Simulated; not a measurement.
## H_O (+2) in a 72-atom cell of ZnO (P6_3mc)

How does the lattice of ZnO (P6_3mc) respond to H_O at charge +2, and which states lie at the filling edge? The model is a cell of 72 host atoms with 1 O taken out and 1 H put in.

Main program and level: unnamed code; plane-wave PAW DFT, r2SCAN; relaxation and single points of a defect supercell at fixed charge in a uniform background.

## Step 1: The starting structure

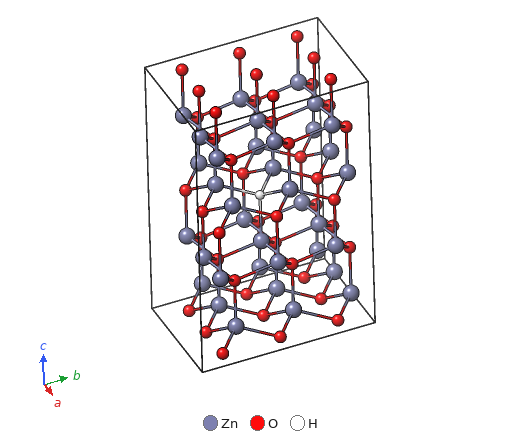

The cell as given, slightly off an axis (zinc blue, oxygen red, hydrogen white). Some periodic images of atoms are drawn too.

The cell holds 72 atoms: 36 Zn, 35 O and 1 H. Cell: a = 9.705 Å, b = 9.705 Å, c = 10.424 Å, α = 90.0°, β = 90.0°, γ = 120.0°. It derives from ZnO (space group P6_3mc). Nearest the centre at fractional (0.556, 0.444, 0.440): H35 at 0.00 Å, Zn30 at 1.97 Å, Zn62 at 1.97 Å, Zn38 at 1.97 Å, Zn33 at 1.98 Å, O32 at 3.21 Å, O28 at 3.21 Å, O64 at 3.21 Å. The cell carries charge +2.

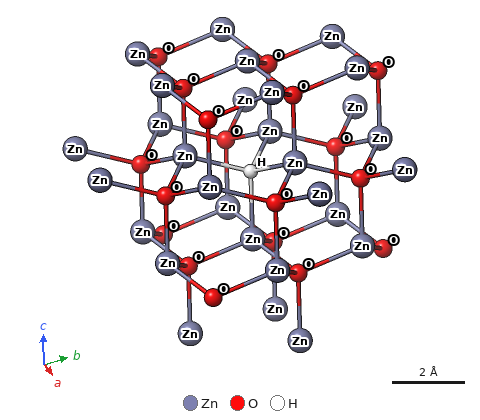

The atoms within 5 Å of the centre.

Known beforehand: the electronic dielectric constant, (5.30, 5.30, 5.34), and the static one, (10.07, 10.07, 10.93), from a response run on this crystal (DFPT, PBEsol) at that run's own cell.

The cell's shortest repeat is 9.7 Å.

The run is spin-polarised, with the moment locked to 1 μB.

## Step 2: Relaxing the atoms, r2SCAN

Each atom starts 0.05 Å or so off its site in a random direction: a symmetric start keeps its symmetry, and would miss off-centre moves and Jahn–Teller distortions. Forces are taken at one point at (¼, ¼, ¼). The cell holds 2 electrons fewer than the neutral one, with a uniform background that keeps it neutral on the whole. The electron count is odd, so at least one spin is unpaired; this run locks the moment at 1 μB.

Input file qp2_M1.relax/input.yaml:

```yaml
crystal:
  lattice:
    - [9.70468648, 0.0, 0.0]
    - [-4.85234324, 8.40450503, 0.0]
    - [0.0, 0.0, 10.424417]
  atoms:
    - { symbol: Zn, position: [0.22222222, 0.11111111, 0.25020876] }
    - { symbol: Zn, position: [0.11111111, 0.22222222, 0.00020876] }
    - { symbol: O, position: [0.22222222, 0.11111111, 0.43994624] }
    - { symbol: O, position: [0.11111111, 0.22222222, 0.18994624] }
    - { symbol: Zn, position: [0.22222222, 0.11111111, 0.75020876] }
    - { symbol: Zn, position: [0.11111111, 0.22222222, 0.50020876] }
    - { symbol: O, position: [0.22222222, 0.11111111, 0.93994624] }
    - { symbol: O, position: [0.11111111, 0.22222222, 0.68994624] }
    - { symbol: Zn, position: [0.22222222, 0.44444444, 0.25020876] }
    - { symbol: Zn, position: [0.11111111, 0.55555556, 0.00020876] }
    - { symbol: O, position: [0.22222222, 0.44444444, 0.43994624] }
    - { symbol: O, position: [0.11111111, 0.55555556, 0.18994624] }
    - { symbol: Zn, position: [0.22222222, 0.44444444, 0.75020876] }
    - { symbol: Zn, position: [0.11111111, 0.55555556, 0.50020876] }
    - { symbol: O, position: [0.22222222, 0.44444444, 0.93994624] }
    - { symbol: O, position: [0.11111111, 0.55555556, 0.68994624] }
    - { symbol: Zn, position: [0.22222222, 0.77777778, 0.25020876] }
    - { symbol: Zn, position: [0.11111111, 0.88888889, 0.00020876] }
    - { symbol: O, position: [0.22222222, 0.77777778, 0.43994624] }
    - { symbol: O, position: [0.11111111, 0.88888889, 0.18994624] }
    - { symbol: Zn, position: [0.22222222, 0.77777778, 0.75020876] }
    - { symbol: Zn, position: [0.11111111, 0.88888889, 0.50020876] }
    - { symbol: O, position: [0.22222222, 0.77777778, 0.93994624] }
    - { symbol: O, position: [0.11111111, 0.88888889, 0.68994624] }
    - { symbol: Zn, position: [0.55555556, 0.11111111, 0.25020876] }
    - { symbol: Zn, position: [0.44444444, 0.22222222, 0.00020876] }
    - { symbol: O, position: [0.55555556, 0.11111111, 0.43994624] }
    - { symbol: O, position: [0.44444444, 0.22222222, 0.18994624] }
    - { symbol: Zn, position: [0.55555556, 0.11111111, 0.75020876] }
    - { symbol: Zn, position: [0.44444444, 0.22222222, 0.50020876] }
    - { symbol: O, position: [0.55555556, 0.11111111, 0.93994624] }
    - { symbol: O, position: [0.44444444, 0.22222222, 0.68994624] }
    - { symbol: Zn, position: [0.55555556, 0.44444444, 0.25020876] }
    - { symbol: Zn, position: [0.44444444, 0.55555556, 0.00020876] }
    - { symbol: H, position: [0.55555556, 0.44444444, 0.43994624] }
    - { symbol: O, position: [0.44444444, 0.55555556, 0.18994624] }
    - { symbol: Zn, position: [0.55555556, 0.44444444, 0.75020876] }
    - { symbol: Zn, position: [0.44444444, 0.55555556, 0.50020876] }
    - { symbol: O, position: [0.55555556, 0.44444444, 0.93994624] }
    - { symbol: O, position: [0.44444444, 0.55555556, 0.68994624] }
    - { symbol: Zn, position: [0.55555556, 0.77777778, 0.25020876] }
    - { symbol: Zn, position: [0.44444444, 0.88888889, 0.00020876] }
    - { symbol: O, position: [0.55555556, 0.77777778, 0.43994624] }
    - { symbol: O, position: [0.44444444, 0.88888889, 0.18994624] }
    - { symbol: Zn, position: [0.55555556, 0.77777778, 0.75020876] }
    - { symbol: Zn, position: [0.44444444, 0.88888889, 0.50020876] }
    - { symbol: O, position: [0.55555556, 0.77777778, 0.93994624] }
    - { symbol: O, position: [0.44444444, 0.88888889, 0.68994624] }
    - { symbol: Zn, position: [0.88888889, 0.11111111, 0.25020876] }
    - { symbol: Zn, position: [0.77777778, 0.22222222, 0.00020876] }
    - { symbol: O, position: [0.88888889, 0.11111111, 0.43994624] }
    - { symbol: O, position: [0.77777778, 0.22222222, 0.18994624] }
    - { symbol: Zn, position: [0.88888889, 0.11111111, 0.75020876] }
    - { symbol: Zn, position: [0.77777778, 0.22222222, 0.50020876] }
    - { symbol: O, position: [0.88888889, 0.11111111, 0.93994624] }
    - { symbol: O, position: [0.77777778, 0.22222222, 0.68994624] }
    - { symbol: Zn, position: [0.88888889, 0.44444444, 0.25020876] }
    - { symbol: Zn, position: [0.77777778, 0.55555556, 0.00020876] }
    - { symbol: O, position: [0.88888889, 0.44444444, 0.43994624] }
    - { symbol: O, position: [0.77777778, 0.55555556, 0.18994624] }
    - { symbol: Zn, position: [0.88888889, 0.44444444, 0.75020876] }
    - { symbol: Zn, position: [0.77777778, 0.55555556, 0.50020876] }
    - { symbol: O, position: [0.88888889, 0.44444444, 0.93994624] }
    - { symbol: O, position: [0.77777778, 0.55555556, 0.68994624] }
    - { symbol: Zn, position: [0.88888889, 0.77777778, 0.25020876] }
    - { symbol: Zn, position: [0.77777778, 0.88888889, 0.00020876] }
    - { symbol: O, position: [0.88888889, 0.77777778, 0.43994624] }
    - { symbol: O, position: [0.77777778, 0.88888889, 0.18994624] }
    - { symbol: Zn, position: [0.88888889, 0.77777778, 0.75020876] }
    - { symbol: Zn, position: [0.77777778, 0.88888889, 0.50020876] }
    - { symbol: O, position: [0.88888889, 0.77777778, 0.93994624] }
    - { symbol: O, position: [0.77777778, 0.88888889, 0.68994624] }
  host:
    repeats: [3, 3, 2]
    atoms:
      - { symbol: Zn, position: [0.66666667, 0.33333333, 0.50041752] }
      - { symbol: Zn, position: [0.33333333, 0.66666667, 0.00041752] }
      - { symbol: O, position: [0.66666667, 0.33333333, 0.87989248] }
      - { symbol: O, position: [0.33333333, 0.66666667, 0.37989248] }
total_charge: 2
basis:
  ecutwfc: 500
  xc_grid: 2
hamiltonian:
  xc: r2scan
  pseudopotentials: { kind: paw, paw: { folder: soft_1 } }
kpoints:
  mp_grid: { grid: [1, 1, 1], shift: [0.25, 0.25, 0.25] }
magnetization:
  spin_polarized: true
  initial_magnetization: 1
  spin_locking: { lock_magnetization: hard }
scf:
  occupations: { method: fixed }
  max_iter: 60
output:
  forces: true
  charged_corrections:
    epsilon: [5.3, 5.3, 5.34]
    static_epsilon: [10.07, 10.07, 10.93]
    defect_position: [0.555556, 0.444444, 0.439946]
relax:
  f_tol: 0.02
  max_steps: 80
  random_displacement: { amplitude: 0.05, seed: 541 }
checkpoint:
  write: "../qp2_M1.relax.run"
  compress: false
  write_wavefunctions: true
  write_every: 100000
```

Run with:

```sh
> dft run input.yaml --threads 4 --pin off --max-ram 15073MiB --backend cpu --events-out ev --progress --plain --runs-dir out
```

Numbers of over 12 decimals in the logs are rounded to 6 here.

What it wrote:

```text
[... repeated set-up lines and file paths are left out, and long positions are rounded to six places ...]
Warning: This run holds its total moment fixed (magnetization.spin_locking.lock_magnetization: hard) and mixes its density by anderson or broyden (scf.mixing.algorithm, typed or taken by auto). [...]
Engine: dft, aarch64-unknown-linux-gnu
Pseudopotentials: kind: paw
Pseudopotential: Zn, paw, valence charge 12, recommended cutoff 500 eV (meta_gga), soft_1/Zn.paw
Pseudopotential: O, paw, valence charge 6, recommended cutoff 500 eV (meta_gga), soft_1/O.paw
Pseudopotential: H, paw, valence charge 1, recommended cutoff 500 eV (meta_gga), soft_1/H.paw
Functional definition: r2SCAN
  parameter k0 = 0.174
  parameter k1 = 0.065
  parameter a1 = 4.9479
  exchange = r2scan_x(k0 = k0, k1 = k1, a1 = a1)
  correlation = r2scan_c
Crystal: 72 atoms, lattice volume = 850.248 Å³
Basis set: ecut = 500 eV, 21561 PW (Γ), exchange–correlation on 144×144×160 points (8 copies of the dense FFT grid, shifted against one another)
Bands: 393, of which v1, the nominal top of the filled ones, is band 321 counted from 1 (320 counted from 0)
Symmetry: 1 space group operations
k-points: 1
Non-local potential: Zn, projectors of the file, l = 0: 2, l = 1: 2, l = 2: 3, l = 3: 1
Non-local potential: O, projectors of the file, l = 0: 2, l = 1: 2, l = 2: 1
Non-local potential: H, projectors of the file, l = 0: 2, l = 1: 1
PAW form: soft (Blöchl's): semilocal exchange-correlation on the pseudo side does not see the compensation charge
PAW frozen core: Zn, regenerated for the run's functional (the file was generated under x = pbe(κ = 0.804, μ = 0.219515), c = pbe(β = 0.066725))
PAW frozen core: O, regenerated for the run's functional (the file was generated under x = pbe(κ = 0.804, μ = 0.219515), c = pbe(β = 0.066725))
PAW one-centre angular grid: Zn, 590 points (default); XC on 160 Gauss nodes
PAW one-centre angular grid: O, 302 points (default); XC on 160 Gauss nodes
PAW one-centre angular grid: H, 302 points (default); XC on 160 Gauss nodes
Initial density: superposition of atomic densities (chi_scale 0.1, normalization cell, long waves kept (reshape's long-wave potential 0.42 eV rms))
Starting moments: Σ|m| = 1 μB on 72 of 72 sites
Initial wavefunctions: pseudopotential atomic-orbital guess
Functional: x = r2scan, c = r2scan; τ floored in thin density (d = 2e-4 eV/Å³)
SCF iter   1: F=—  HF=-139701.745216 eV  |F-HF|=—  |Δ(HF+E_count)|=         —  Δρ=6.92e-2 (↑6.74e-2 ↓6.92e-2)  dr2=8.42e1  dr2_τ=3.46e-1  dr2_m=6.40e-2  M=1.000 μB ∫|m|=1.069 μB  β_m=1.20  ethr=3.10e-3  ⟨swp⟩=5.0  Hψ=3188  notcnv=0  defer=138
preconditioner: auto → Resta (q_TF=auto, 2.603 Å⁻¹)  ε∞=5.7  [insulator: Δε(μ)=0.109 eV  Ē_g=14.839 eV  n_scr=242 (ndim 8)  ℏωp=32.2 eV  f_vac=0.000  ε∞_Penn≈5.7]
spin=Collinear: Resta preconditioning applied to the charge; magnetization (m = ρ↑ − ρ↓) channel mixes plain (no charge-response kernel on spin).
SCF iter   2: F=—  HF=-139681.599521 eV  |F-HF|=—  |Δ(HF+E_count)|=    2.01e1  Δρ=3.62e-2 (↑3.62e-2 ↓3.54e-2)  dr2=2.66e1  dr2_τ=9.26e-2  dr2_m=6.29e-3  M=1.000 μB ∫|m|=1.200 μB  β_m=1.20  ethr=3.10e-3  ⟨swp⟩=2.0  Hψ=1435  notcnv=0  defer=137  κ⁻¹=1.0e0(r=1)
SCF iter   3: F=—  HF=-139677.685678 eV  |F-HF|=—  |Δ(HF+E_count)|=    3.91e0  Δρ=9.13e-3 (↑9.01e-3 ↓9.13e-3)  dr2=2.97e0  dr2_τ=1.39e-2  dr2_m=2.09e-3  M=1.000 μB ∫|m|=1.245 μB  β_m=1.20  ethr=3.10e-3  ⟨swp⟩=2.0  Hψ=1433  notcnv=0  defer=137  κ⁻¹=1.3e-2(r=2)
SCF iter   4: F=—  HF=-139677.185499 eV  |F-HF|=—  |Δ(HF+E_count)|=   5.00e-1  Δρ=4.80e-3 (↑4.61e-3 ↓4.80e-3)  dr2=6.10e-1  dr2_τ=8.84e-3  dr2_m=4.03e-3  M=1.000 μB ∫|m|=1.222 μB  β_m=1.20  ethr=4.64e-4  ⟨swp⟩=2.0  Hψ=1433  notcnv=0  defer=140  κ⁻¹=8.5e-3(r=3)
SCF iter   5: F=—  HF=-139677.598517 eV  |F-HF|=—  |Δ(HF+E_count)|=   4.13e-1  Δρ=4.13e-3 (↑4.11e-3 ↓4.13e-3)  dr2=2.48e-1  dr2_τ=2.13e-3  dr2_m=3.67e-4  M=1.000 μB ∫|m|=1.240 μB  β_m=1.20  ethr=9.52e-5  ⟨swp⟩=2.5  Hψ=1230  notcnv=0  defer=141  κ⁻¹=1.3e-3(r=4)
SCF iter   6: F=—  HF=-139677.749394 eV  |F-HF|=—  |Δ(HF+E_count)|=   1.51e-1  Δρ=1.74e-3 (↑1.53e-3 ↓1.74e-3)  dr2=5.18e-2  dr2_τ=4.39e-4  dr2_m=5.75e-4  M=1.000 μB ∫|m|=1.244 μB  β_m=1.20  ethr=3.87e-5  ⟨swp⟩=2.5  Hψ=1230  notcnv=0  defer=141  κ⁻¹=4.2e-4(r=5)
SCF iter   7: F=—  HF=-139677.731309 eV  |F-HF|=—  |Δ(HF+E_count)|=   1.81e-2  Δρ=7.18e-4 (↑7.18e-4 ↓6.64e-4)  dr2=1.00e-2  dr2_τ=8.92e-5  dr2_m=8.28e-5  M=1.000 μB ∫|m|=1.242 μB  β_m=1.20  ethr=8.09e-6  ⟨swp⟩=2.0  Hψ=1229  notcnv=0  defer=141  κ⁻¹=1.8e-4(r=6)
SCF iter   8: F=—  HF=-139677.719234 eV  |F-HF|=—  |Δ(HF+E_count)|=   1.21e-2  Δρ=4.26e-4 (↑4.26e-4 ↓4.24e-4)  dr2=2.02e-3  dr2_τ=2.45e-5  dr2_m=7.53e-6  M=1.000 μB ∫|m|=1.242 μB  β_m=1.20  ethr=1.56e-6  ⟨swp⟩=2.0  Hψ=1228  notcnv=0  defer=141  κ⁻¹=1.3e-5(r=7)
SCF iter   9: F=—  HF=-139677.729271 eV  |F-HF|=—  |Δ(HF+E_count)|=   1.00e-2  Δρ=3.38e-4 (↑3.08e-4 ↓3.38e-4)  dr2=1.04e-3  dr2_τ=9.53e-6  dr2_m=1.74e-5  M=1.000 μB ∫|m|=1.242 μB  β_m=1.20  ethr=3.14e-7  ⟨swp⟩=2.0  Hψ=1367  notcnv=0  defer=141  κ⁻¹=7.9e-6(r=8)
[...]
relax step   6: F+E_penalty+E_count = -139679.09175596 eV  Δ(F+E_penalty+E_count) = -7.246e-4 eV  max|allowed force component| = 1.942e-2 eV/Å  Δτ_max = 0.0361 Å  (9 SCF iters, accepted)
NSCF: frozen V_eff on 1 k-points
the band table was solved once a step of the walk had ended and its energy, with any forces and stress, was formed, with the checks that follow a solve (3004 applications of the Hamiltonian). They found nothing against the state; [...]
iter 1 solved again at ethr=9.72e-12 eV; its pass at ethr=3.10e-3 eV (dr2=6.23e-8 eV) is discarded
SCF iter   1: F=—  HF=-139679.091756 eV  |F-HF|=—  |Δ(HF+E_count)|=         —  Δρ=1.48e-6 (↑1.43e-6 ↓1.48e-6)  dr2=6.22e-8  dr2_τ=3.93e-10  dr2_m=2.63e-10  M=1.000 μB ∫|m|=1.244 μB  β_m=1.20  ethr=9.72e-12  ⟨swp⟩=1.0  Hψ=2180  notcnv=0
SCF iter   2: F=-139679.091756 eV  HF=-139679.091756 eV  |F-HF|=1.57e-8  |Δ(HF+E_count)|=   1.58e-8  Δρ=1.10e-6 (↑1.10e-6 ↓1.08e-6)  dr2=3.85e-8  dr2_τ=1.87e-10  dr2_m=2.20e-11  M=1.000 μB ∫|m|=1.244 μB  ethr=9.71e-12  ⟨swp⟩=3.0  Hψ=1437  notcnv=0
SCF 7 converged in 2 iterations: F = -139679.091756 eV  dr2 = 3.85e-8
NSCF: frozen V_eff on 1 k-points
the band table was solved once a step of the walk had ended and its energy, with any forces and stress, was formed, with the checks that follow a solve (2226 applications of the Hamiltonian). They found nothing against the state; [...]
SCF converged after 2 iterations
Stability not checked: this state was not tested for a lower state beside it, because the mixer in use, unlike msr1, does not test its closes by its own steps (another_mixer; see scf.mixing.algorithm and scf.lower_state_search)
Magnetization: 1.0000 μB (321.0000 up, 320.0000 down)
Absolute magnetization: 1.2478 μB (∫|ρ↑−ρ↓|, with the PAW one-centre terms)
Spin contamination: 0.0009 ħ² per cell (⟨S²⟩ above its minimum at these occupations)
Per-site moments (μB) at R_I (Å): [(0.00997833, 0.809370), (0.013224, 0.811266), (0.016335, 0.799339), [... 69 left out ...]
Free energy (F): -139679.091756 eV
Harris-Foulkes:  -139679.091756 eV  (|F-HF|=1.57e-8)
Internal energy: -139679.091756 eV  (E = F + TS)
E sigma→0 (E₀):  -139679.091756 eV
Fermi energy:    6.542681 (↑ 6.542681, ↓ 6.535690) eV
--- Per-component energies (eV) ---
  E_band       = 788.486773
  E_kinetic    = 11147.014473
  E_local      = -80125.535301  (includes V_loc(G=0)·N_el)
  E_nonlocal   = 31731.468862
  E_hartree    = 30236.877063
  E_xc         = -4962.919236
  E_vxc        = -5367.860272  (∫ρ·V_xc dr)
  E_paw        = -74819.912933  (= ΣΔE_a)
  E_vpaw       = -17385.952067  (= ΣTr[D̂ρ^β])
  E_aug_tail   = 0.011489  (compensation charges beyond the density's cutoff)
  E_vtau       = 315.588448  (kinetic-family band-sum trace: ∫τ·v_τ [+ j·A + Jᵃ·Aᵃ] dr)
  E_ewald      = -52878.404026
  E_core_change = -7.692147  (= ΣΔE_core)
  E_smearing   = -0.000000  (= −TS)
  E_closure    = 0.000000  (closes the sum)
  E_deformation_potential = 28.098438  (in the stress; not in F)
  Σ components = -139679.091756   (vs F -139679.091756, Δ=0.00e0)
--- Forces (eV/Å), atoms counted from 1 ---
  atom   1  Zn     0.00603039    -0.00210048     0.00946499
  atom   2  Zn    -0.00595391     0.01092382     0.00051087
  [... 25 atoms left out ...]
  atom  28  O     -0.00101505    -0.00258168     0.01770214
  [... 1 atom left out ...]
  atom  30  Zn     0.01128942    -0.01942489     0.00533501
  [... 1 atom left out ...]
  atom  32  O      0.00095253    -0.00220701    -0.00469581
  atom  33  Zn    -0.00316376     0.00103943    -0.01812295
  [... 1 atom left out ...]
  atom  35  H      0.01352184    -0.01530396    -0.00550633
  [... 2 atoms left out ...]
  atom  38  Zn     0.01544732     0.00001800    -0.00920413
  [... 1 atom left out ...]
  atom  40  O     -0.00513830     0.00056127     0.01639032
  [... 19 atoms left out ...]
  atom  60  O      0.00163710    -0.00393484     0.01789976
  [... 1 atom left out ...]
  atom  62  Zn     0.01664847     0.00307371     0.00078199
  [... 1 atom left out ...]
  atom  64  O      0.00599534    -0.00477230     0.00062357
  [... 8 atoms left out ...]
  max |Σ_I F_I| component: 3.09e-2 eV/Å
--- Charged-cell corrections in eV (Makov–Payne, q = +2.000 e, ε = [10.070, 10.070, 10.930]) ---
  F (periodic)     = -139679.091756  (uncorrected; the corrections below are reported, never added to it)
  E_corr1          = +0.837245  (monopole, q²α_M/2ε̄L, of the cell on which ε is isotropic)
  F Makov-Payne    = -139678.254511  (F + E_corr1; no measured alignment; for a localised charge, not one spread in a band: unchecked)
  no potential alignment in this run, which stands beside a crystal: run the host's input off dft write-host-input, and read the two finished runs by dft place-levels (neither reads a slab, a wire or a sheet, whose cell leaves a vacuum)
--- Band table (eV) ---
  k-point 0 ↑: bands = ["-12.1922", "-12.0835", "-12.0556", "-12.0251", [... 385 left out ...] "17.4750", "17.6230", "17.7658", "17.7766"]
  k-point 0 ↓: bands = ["-12.1536", "-12.0439", "-12.0199", "-11.9853", [... 385 left out ...] "17.4814", "17.6268", "17.7675", "17.7782"]
--- Relaxed structure (6 steps of the walk, 6 accepted, 0 SCFs on fresh bases) ---
  F+E_penalty+E_count = -139679.09175596 eV   max|allowed force component| = 1.942e-2 eV/Å
  atoms:
    - { symbol: Zn, position: [0.220418, 0.110376, 0.249420] }
    - { symbol: Zn, position: [0.110963, 0.221965, -0.000733] }
    [... 25 atoms left out ...]
    - { symbol: O, position: [0.444975, 0.223444, 0.193114] }
    [... 1 atom left out ...]
    - { symbol: Zn, position: [0.441022, 0.215934, 0.502083] }
    [... 1 atom left out ...]
    - { symbol: O, position: [0.445906, 0.224788, 0.688402] }
    - { symbol: Zn, position: [0.555482, 0.444719, 0.242198] }
    [... 1 atom left out ...]
    - { symbol: H, position: [0.553377, 0.446124, 0.443008] }
    [... 2 atoms left out ...]
    - { symbol: Zn, position: [0.442543, 0.557040, 0.501258] }
    [... 1 atom left out ...]
    - { symbol: O, position: [0.445902, 0.554394, 0.688116] }
    [... 19 atoms left out ...]
    - { symbol: O, position: [0.776814, 0.555199, 0.193245] }
    [... 1 atom left out ...]
    - { symbol: Zn, position: [0.785861, 0.559708, 0.502808] }
    [... 1 atom left out ...]
    - { symbol: O, position: [0.775811, 0.554584, 0.688877] }
    [... 8 atoms left out ...]
```

The job ended after 6.7 min (4 threads of Arm Neoverse V2, shared host; peak memory 5 GiB).

Step by step:

```tsv
step	energy less that of the first step (eV)	largest force component (eV/Å)
1	0.0000	1.1680
2	-0.8295	0.7304
3	-1.3493	0.0881
4	-1.3563	0.0299
5	-1.3581	0.0191
6	-1.3588	0.0194
```

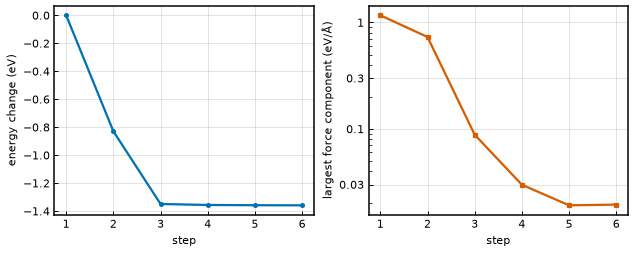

Energy and largest force along the relaxation.

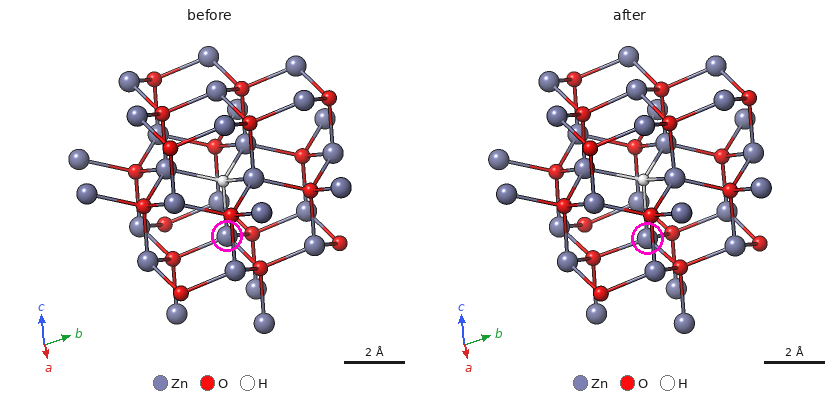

Before and after: the atoms that start within 5 Å of the centre. Zn33, which moves most, is ringed if it is among them.

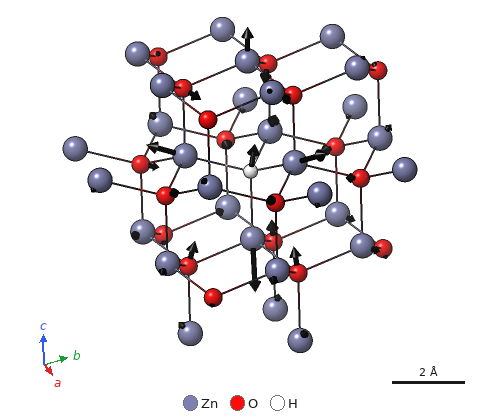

Displacements in the relaxation from the typed sites near the centre, exaggerated; the longest in the cell stands for 0.08 Å.

The atoms that moved most (Å, from the sites as typed, ahead of the random displacement):

```tsv
atom	dx	dy	dz	length
Zn33	-0.003	0.002	-0.084	0.084
Zn62	0.058	0.035	0.027	0.072
Zn30	-0.003	-0.053	0.019	0.056
H35	-0.030	0.014	0.032	0.046
Zn37	-0.002	0.002	0.045	0.045
O39	0.000	0.001	0.036	0.036
O60	-0.008	-0.003	0.034	0.035
O28	-0.002	0.010	0.033	0.034
```

The largest force component ends at 0.0194 eV/Å, within the tolerance of 0.02 eV/Å. The energy fell by 1.36 eV, counted from the randomly displaced start.

Neighbours of H35 at the end:

```tsv
atom	distance (Å)
Zn38	1.960
Zn30	2.030
Zn62	2.051
Zn33	2.094
O40	3.133
O32	3.163
O64	3.172
O11	3.181
O43	3.183
O36	3.184
O28	3.208
O60	3.210
O3	3.213
O67	3.220
```

(Continued in part 2 of 2.)

[Logs are printed without paths, hosts, clocks, repeated set-up lines and the standing remarks that a program may print on its own settings, such as how far it seeks lower states.]

[Hosts, paths, dates, database ids (printed as entryN), source tags and the programs' standing remarks are cut or masked in the printed files.]

[A defect's name tells the site on which it was built; relaxed atoms can leave that site.]

[For some hosts the program warned that the k-mesh of the response run may be too coarse for force constants and the static dielectric constant; such warnings are not shown here.]
